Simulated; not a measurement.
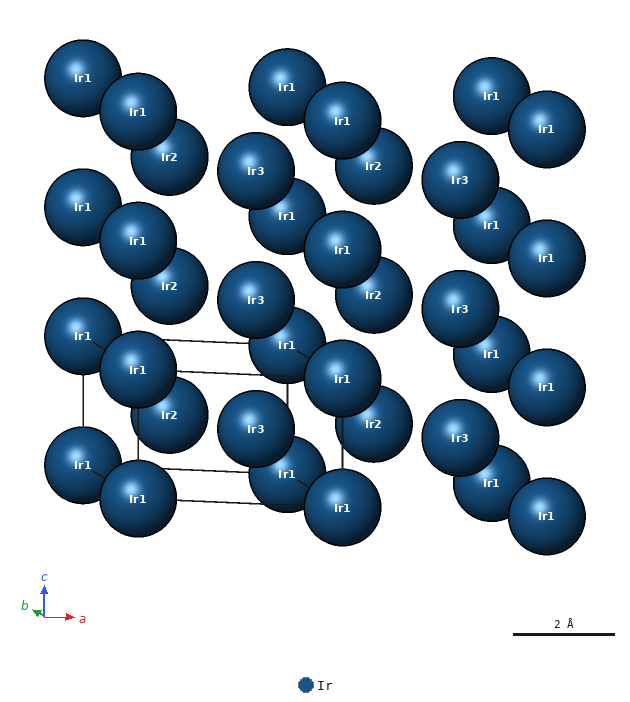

Fig. 1: The starting structure (spheres-only view of the cell of the calculation, repeated 2 × 1 × 3, seen slightly off an axis; atoms are numbered from 1 in the order of the input). An atom can appear more than once, as a periodic image.

Geometry relaxation, with input and output: Ir (part 1 of 2)

- system: Ir (P6/mmm, 3 atoms in the cell)
- method: DFT r2SCAN, scalar-relativistic, plane waves, PAW, no spin polarisation

The structure was made by swapping elements on the sites of another compound; it need not be a known phase. It belongs to a series of runs on one base structure; here: Ti -> Ir on all its sites, cell and atoms relaxed. Figures and captions count atoms from 1; the log counts them from 0 in places.

The input:
```yaml
crystal:
  lattice:
    - [4.1886806082, 0.0, 0.0]
    - [-2.0943403041, 3.6275038151, 0.0]
    - [0.0, 0.0, 2.5900034582]
  atoms:
    - { symbol: Ir, position: [0.0, 0.0, 0.0] }
    - { symbol: Ir, position: [0.3333333333, 0.6666666667, 0.5] }
    - { symbol: Ir, position: [0.6666666667, 0.3333333333, 0.5] }
basis:
  ecutwfc: 500
kpoints:
  mp_grid: { grid: [6, 6, 8] }
hamiltonian:
  xc: r2scan
scf:
  occupations: { method: gaussian, width: 0.1 }
output:
  forces: true
  stress: true
  eigenvalues: true
relax:
  adjacent_minimum: "off"
  f_tol: 0.05
  max_steps: 60
  cell: { stress_tol: 0.5 }
```

Hardware: 1 thread of Oxide Virtual Turin-like (Zen 5), 32 GiB of memory available, shared host.

Run as:
```bash
dft run input.yaml --threads 1 --pin off --max-ram 2560MiB --backend cpu --events-out ev --progress --plain --runs-dir out
```

What the program printed:
```
Engine: dft, x86_64-unknown-linux-gnu
Pseudopotentials: kind: paw
Pseudopotential: Ir, paw, valence charge 17, recommended cutoff 500 eV (meta_gga), Ir.paw
Functional definition: r2SCAN
  parameter k0 = 0.174
  parameter k1 = 0.065
  parameter a1 = 4.9479
  exchange = r2scan_x(k0 = k0, k1 = k1, a1 = a1)
  correlation = r2scan_c
Crystal: 3 atoms, lattice volume = 39.354 Å³
Basis set: ecut = 500 eV, 975 PW (Γ), exchange–correlation on 128×128×80 points (64 copies of the dense FFT grid, shifted against one another)
Bands: 31, of which v1, the nominal top of the filled ones, is band 26 counted from 1 (25 counted from 0)
Symmetry: 24 space group operations
Space group: P6/mmm (ITA 191), of the structure as read, at distance tolerance 3.4e-5 Å
k-points: 35 of 288
Non-local potential: Ir, projectors of the file, l = 0: 3, l = 1: 2, l = 2: 2, l = 3: 1
PAW form: soft (Blöchl's): semilocal exchange-correlation on the pseudo side does not see the compensation charge
PAW frozen core: Ir, regenerated for the run's functional (the file was generated under x = pbe(κ = 0.804, μ = 0.2195149727645171), c = pbe(β = 0.06672455060314922))
PAW one-centre angular grid: Ir, 590 points (default); XC on 160 Gauss nodes
Initial density: superposition of atomic densities (neutral atoms: chi_scale 0, normalization atom), corrected by the library's trained network
Initial wavefunctions: pseudopotential atomic-orbital guess
Functional: x = r2scan, c = r2scan; τ floored in thin density (d = 2e-4 eV/Å³)
SCF iter   1: F=—  HF=-35844.341870 eV  |F-HF|=—  |Δ(HF+E_count)|=         —  Δρ=1.50e-2  dr2=3.45e-2  dr2_τ=1.61e-1  ethr=1.77e-3  ⟨swp⟩=5.6  Hψ=4009  notcnv=0
preconditioner: auto → none  [metal: Δε(μ)=0.039 eV  Ē_g=8.570 eV  σ=0.100 eV  W_gap=0.22  n_scr=8 (ndim 8)  ℏωp=30.8 eV  f_vac=0.000  D(μ)=3.90/eV (n_scr^D=56)  sad-step TF]
SCF iter   2: F=—  HF=-35844.452545 eV  |F-HF|=—  |Δ(HF+E_count)|=   1.11e-1  Δρ=8.78e-3  dr2=1.23e-2  dr2_τ=1.15e-3  ethr=6.77e-5  ⟨swp⟩=2.0  Hψ=1975  notcnv=0  defer=24
SCF iter   3: F=—  HF=-35844.461177 eV  |F-HF|=—  |Δ(HF+E_count)|=   8.63e-3  Δρ=7.37e-3  dr2=4.62e-2  dr2_τ=4.31e-3  ethr=2.42e-5  ⟨swp⟩=2.1  Hψ=1721  notcnv=0  defer=24  recentre
SCF iter   4: F=—  HF=-35844.457124 eV  |F-HF|=—  |Δ(HF+E_count)|=   4.05e-3  Δρ=2.89e-3  dr2=5.41e-3  dr2_τ=6.88e-4  ethr=2.42e-5  ⟨swp⟩=2.0  Hψ=1446  notcnv=0  defer=24
SCF iter   5: F=—  HF=-35844.456607 eV  |F-HF|=—  |Δ(HF+E_count)|=   5.17e-4  Δρ=6.05e-4  dr2=4.59e-5  dr2_τ=9.11e-6  ethr=1.06e-5  ⟨swp⟩=1.0  Hψ=1060  notcnv=0  defer=24
SCF iter   6: F=—  HF=-35844.456717 eV  |F-HF|=—  |Δ(HF+E_count)|=   1.10e-4  Δρ=1.32e-4  dr2=2.35e-6  dr2_τ=4.23e-7  ethr=9.00e-8  ⟨swp⟩=2.0  Hψ=1840  notcnv=0  defer=24
SCF iter   7: F=—  HF=-35844.456725 eV  |F-HF|=—  |Δ(HF+E_count)|=   8.10e-6  Δρ=3.51e-5  dr2=3.04e-7  dr2_τ=9.82e-8  ethr=4.61e-9  ⟨swp⟩=2.2  Hψ=1792  notcnv=0  defer=24
SCF iter   8: F=-35844.456726 eV  HF=-35844.456726 eV  |F-HF|=5.41e-8  |Δ(HF+E_count)|=   6.47e-7  Δρ=1.31e-5  dr2=4.56e-8  dr2_τ=4.40e-9  ethr=1.96e-10  ⟨swp⟩=7.0  Hψ=4171  notcnv=0
SCF 1 converged in 8 iterations: F = -35844.456726 eV  dr2 = 4.56e-8
  greatest PAW one-centre occupation: 1.001 electrons in one spin orbital (limit 2), on the Ir atom at site 2 (counted from 0), in its partial waves of l = 1
relax step   1: F+E_penalty+E_count = -35844.45672578 eV  Δ(F+E_penalty+E_count) = +0.000e0 eV  max|allowed force component| = 8.943e-17 eV/Å  Δτ_max = 0.0000 Å  P = +50.916 GPa  Ω = 39.354 Å³  (8 SCF iters, dr2 threshold 1.00e-7 eV, accepted)
Crystal: 3 atoms, lattice volume = 45.297 Å³
Basis set: ecut = 500 eV, 1137 PW (Γ), exchange–correlation on 128×128×80 points (64 copies of the dense FFT grid, shifted against one another)
Initial density: handed on by an earlier stage of this run
Initial wavefunctions: those handed on with the density
iter 1 solved again at ethr=3.05e-4 eV; its pass at ethr=3.10e-3 eV (dr2=1.56e-1 eV) is discarded
SCF iter   1: F=—  HF=-35843.060935 eV  |F-HF|=—  |Δ(HF+E_count)|=         —  Δρ=1.67e-2  dr2=1.57e-1  dr2_τ=2.29e0  ethr=3.05e-4  ⟨swp⟩=1.0  Hψ=4888  notcnv=0
preconditioner: auto → none  [metal: Δε(μ)=0.010 eV  Ē_g=7.006 eV  σ=0.100 eV  W_gap=0.06  n_scr=8 (ndim 8)  ℏωp=28.7 eV  f_vac=0.000  D(μ)=5.95/eV (n_scr^D=70)]
SCF iter   2: F=—  HF=-35845.222827 eV  |F-HF|=—  |Δ(HF+E_count)|=    2.16e0  Δρ=4.22e-2  dr2=1.74e0  dr2_τ=1.90e-1  ethr=3.05e-4  ⟨swp⟩=2.1  Hψ=2103  notcnv=0  recentre
SCF iter   3: F=—  HF=-35845.061031 eV  |F-HF|=—  |Δ(HF+E_count)|=   1.62e-1  Δρ=8.97e-3  dr2=6.51e-2  dr2_τ=1.18e-2  ethr=3.05e-4  ⟨swp⟩=2.1  Hψ=1885  notcnv=0  defer=22
SCF iter   4: F=—  HF=-35845.057606 eV  |F-HF|=—  |Δ(HF+E_count)|=   3.43e-3  Δρ=4.62e-3  dr2=7.20e-3  dr2_τ=1.36e-3  ethr=1.28e-4  ⟨swp⟩=1.0  Hψ=1061  notcnv=0  defer=22
SCF iter   5: F=—  HF=-35845.056969 eV  |F-HF|=—  |Δ(HF+E_count)|=   6.37e-4  Δρ=2.43e-3  dr2=1.09e-3  dr2_τ=3.32e-4  ethr=1.41e-5  ⟨swp⟩=2.0  Hψ=1461  notcnv=0  defer=22
SCF iter   6: F=—  HF=-35845.060522 eV  |F-HF|=—  |Δ(HF+E_count)|=   3.55e-3  Δρ=3.87e-3  dr2=6.59e-3  dr2_τ=8.29e-4  ethr=2.15e-6  ⟨swp⟩=2.0  Hψ=1969  notcnv=0  defer=22  recentre
SCF iter   7: F=—  HF=-35845.058707 eV  |F-HF|=—  |Δ(HF+E_count)|=   1.81e-3  Δρ=1.08e-3  dr2=4.10e-4  dr2_τ=5.66e-5  ethr=2.15e-6  ⟨swp⟩=2.0  Hψ=1869  notcnv=0  defer=22
SCF iter   8: F=—  HF=-35845.058889 eV  |F-HF|=—  |Δ(HF+E_count)|=   1.82e-4  Δρ=8.89e-4  dr2=3.56e-4  dr2_τ=2.86e-5  ethr=8.03e-7  ⟨swp⟩=1.0  Hψ=1062  notcnv=0  defer=22
SCF iter   9: F=—  HF=-35845.058845 eV  |F-HF|=—  |Δ(HF+E_count)|=   4.39e-5  Δρ=5.89e-4  dr2=1.61e-4  dr2_τ=1.52e-5  ethr=6.98e-7  ⟨swp⟩=1.0  Hψ=1061  notcnv=0  defer=22
SCF iter  10: F=—  HF=-35845.058804 eV  |F-HF|=—  |Δ(HF+E_count)|=   4.06e-5  Δρ=3.06e-4  dr2=4.33e-5  dr2_τ=4.56e-6  ethr=3.15e-7  ⟨swp⟩=1.9  Hψ=1439  notcnv=0  defer=22
SCF iter  11: F=-35845.058790 eV  HF=-35845.058790 eV  |F-HF|=2.44e-8  |Δ(HF+E_count)|=   1.40e-5  Δρ=9.94e-6  dr2=3.94e-8  dr2_τ=3.98e-9  ethr=5.88e-10  ⟨swp⟩=5.9  Hψ=5087  notcnv=0
SCF 2 converged in 11 iterations: F = -35845.058790 eV  dr2 = 3.94e-8
  greatest PAW one-centre occupation: 1.000 electrons in one spin orbital (limit 2), on the Ir atom at site 2 (counted from 0), in its partial waves of l = 0
relax step   2: F+E_penalty+E_count = -35845.05879015 eV  Δ(F+E_penalty+E_count) = -6.021e-1 eV  max|allowed force component| = 6.322e-17 eV/Å  Δτ_max = 0.0000 Å  P = -10.083 GPa  Ω = 45.297 Å³  energy of the carried Pulay correction = -4.673e-3 eV  (11 SCF iters, dr2 threshold 3.00e-7 eV, accepted)
Crystal: 3 atoms, lattice volume = 44.193 Å³
Basis set: ecut = 500 eV, 1119 PW (Γ), exchange–correlation on 128×128×80 points (64 copies of the dense FFT grid, shifted against one another)
iter 1 solved again at ethr=4.35e-6 eV; its pass at ethr=3.10e-3 eV (dr2=2.22e-3 eV) is discarded
SCF iter   1: F=—  HF=-35845.047601 eV  |F-HF|=—  |Δ(HF+E_count)|=         —  Δρ=1.87e-3  dr2=1.95e-3  dr2_τ=6.49e-2  ethr=4.35e-6  ⟨swp⟩=1.0  Hψ=4813  notcnv=0
preconditioner: auto → none  [metal: Δε(μ)=0.033 eV  Ē_g=7.407 eV  σ=0.100 eV  W_gap=0.18  n_scr=8 (ndim 8)  ℏωp=29.0 eV  f_vac=0.000  D(μ)=4.67/eV (n_scr^D=56)]
SCF iter   2: F=—  HF=-35845.104631 eV  |F-HF|=—  |Δ(HF+E_count)|=   5.70e-2  Δρ=5.08e-3  dr2=2.48e-2  dr2_τ=2.59e-3  ethr=3.83e-6  ⟨swp⟩=2.0  Hψ=1966  notcnv=0  recentre
SCF iter   3: F=—  HF=-35845.102562 eV  |F-HF|=—  |Δ(HF+E_count)|=   2.07e-3  Δρ=1.09e-3  dr2=9.00e-4  dr2_τ=9.13e-5  ethr=3.83e-6  ⟨swp⟩=2.0  Hψ=1640  notcnv=0
SCF iter   4: F=—  HF=-35845.102551 eV  |F-HF|=—  |Δ(HF+E_count)|=   1.12e-5  Δρ=4.51e-4  dr2=2.43e-5  dr2_τ=8.48e-6  ethr=1.76e-6  ⟨swp⟩=1.0  Hψ=1085  notcnv=0
SCF iter   5: F=—  HF=-35845.102627 eV  |F-HF|=—  |Δ(HF+E_count)|=   7.58e-5  Δρ=9.06e-5  dr2=3.15e-6  dr2_τ=7.53e-7  ethr=4.77e-8  ⟨swp⟩=2.3  Hψ=1750  notcnv=0
SCF iter   6: F=—  HF=-35845.102628 eV  |F-HF|=—  |Δ(HF+E_count)|=   7.68e-7  Δρ=4.80e-5  dr2=8.43e-7  dr2_τ=1.17e-7  ethr=6.17e-9  ⟨swp⟩=2.0  Hψ=1345  notcnv=0
SCF iter   7: F=-35845.102627 eV  HF=-35845.102627 eV  |F-HF|=1.23e-7  |Δ(HF+E_count)|=   1.68e-7  Δρ=2.06e-5  dr2=1.74e-7  dr2_τ=2.31e-8  ethr=5.88e-10  ⟨swp⟩=4.1  Hψ=3493  notcnv=0
SCF 3 converged in 7 iterations: F = -35845.102627 eV  dr2 = 1.74e-7
  greatest PAW one-centre occupation: 1.000 electrons in one spin orbital (limit 2), on the Ir atom at site 2 (counted from 0), in its partial waves of l = 1
relax step   3: F+E_penalty+E_count = -35845.10262722 eV  Δ(F+E_penalty+E_count) = -4.384e-2 eV  max|allowed force component| = 7.556e-17 eV/Å  Δτ_max = 0.0000 Å  P = -2.195 GPa  Ω = 44.193 Å³  energy of the carried Pulay correction = -3.855e-3 eV  (7 SCF iters, dr2 threshold 3.00e-7 eV, accepted)
Crystal: 3 atoms, lattice volume = 43.895 Å³
iter 1 solved again at ethr=3.57e-7 eV; its pass at ethr=3.10e-3 eV (dr2=1.82e-4 eV) is discarded
SCF iter   1: F=—  HF=-35845.100471 eV  |F-HF|=—  |Δ(HF+E_count)|=         —  Δρ=5.48e-4  dr2=1.66e-4  dr2_τ=4.94e-3  ethr=3.57e-7  ⟨swp⟩=2.0  Hψ=4780  notcnv=0
preconditioner: auto → none  [metal: Δε(μ)=0.036 eV  Ē_g=7.456 eV  σ=0.100 eV  W_gap=0.20  n_scr=8 (ndim 8)  ℏωp=29.1 eV  f_vac=0.000  D(μ)=4.69/eV (n_scr^D=56)]
SCF iter   2: F=—  HF=-35845.104935 eV  |F-HF|=—  |Δ(HF+E_count)|=   4.46e-3  Δρ=1.46e-3  dr2=2.04e-3  dr2_τ=2.15e-4  ethr=3.26e-7  ⟨swp⟩=2.0  Hψ=1955  notcnv=0  recentre
SCF iter   3: F=—  HF=-35845.104761 eV  |F-HF|=—  |Δ(HF+E_count)|=   1.73e-4  Δρ=3.09e-4  dr2=7.33e-5  dr2_τ=9.23e-6  ethr=3.26e-7  ⟨swp⟩=2.0  Hψ=1635  notcnv=0
SCF iter   4: F=—  HF=-35845.104760 eV  |F-HF|=—  |Δ(HF+E_count)|=   1.94e-6  Δρ=1.26e-4  dr2=2.33e-6  dr2_τ=7.02e-7  ethr=1.44e-7  ⟨swp⟩=1.0  Hψ=1085  notcnv=0
SCF iter   5: F=—  HF=-35845.104765 eV  |F-HF|=—  |Δ(HF+E_count)|=   5.92e-6  Δρ=4.44e-5  dr2=7.84e-7  dr2_τ=1.13e-7  ethr=4.57e-9  ⟨swp⟩=2.0  Hψ=1872  notcnv=0
SCF iter   6: F=—  HF=-35845.104765 eV  |F-HF|=—  |Δ(HF+E_count)|=   1.03e-7  Δρ=2.77e-5  dr2=3.20e-7  dr2_τ=3.26e-8  ethr=5.88e-10  ⟨swp⟩=4.1  Hψ=3400  notcnv=0
SCF iter   7: F=-35845.104765 eV  HF=-35845.104765 eV  |F-HF|=5.41e-8  |Δ(HF+E_count)|=   7.87e-8  Δρ=1.36e-5  dr2=7.77e-8  dr2_τ=8.04e-9  ethr=5.88e-10  ⟨swp⟩=3.7  Hψ=3149  notcnv=0
SCF 4 converged in 7 iterations: F = -35845.104765 eV  dr2 = 7.77e-8
relax step   4: F+E_penalty+E_count = -35845.10476520 eV  Δ(F+E_penalty+E_count) = -2.138e-3 eV  max|allowed force component| = 6.785e-17 eV/Å  Δτ_max = 0.0000 Å  P = +0.150 GPa  Ω = 43.895 Å³  energy of the carried Pulay correction = -3.631e-3 eV  (7 SCF iters, dr2 threshold 3.00e-7 eV, accepted)
Initial wavefunctions: pseudopotential atomic-orbital guess (no wavefunctions were taken with the density)
iter 1 solved again at ethr=6.24e-8 eV; its pass at ethr=3.10e-3 eV (dr2=3.18e-5 eV) is discarded
```

Timing: the r2SCAN cell relaxation behind this (3 atoms in its input) needed 33 s (wall time) on one thread of virtual AMD Turin (Zen 5). The machine was shared with other jobs. The program was a development build.
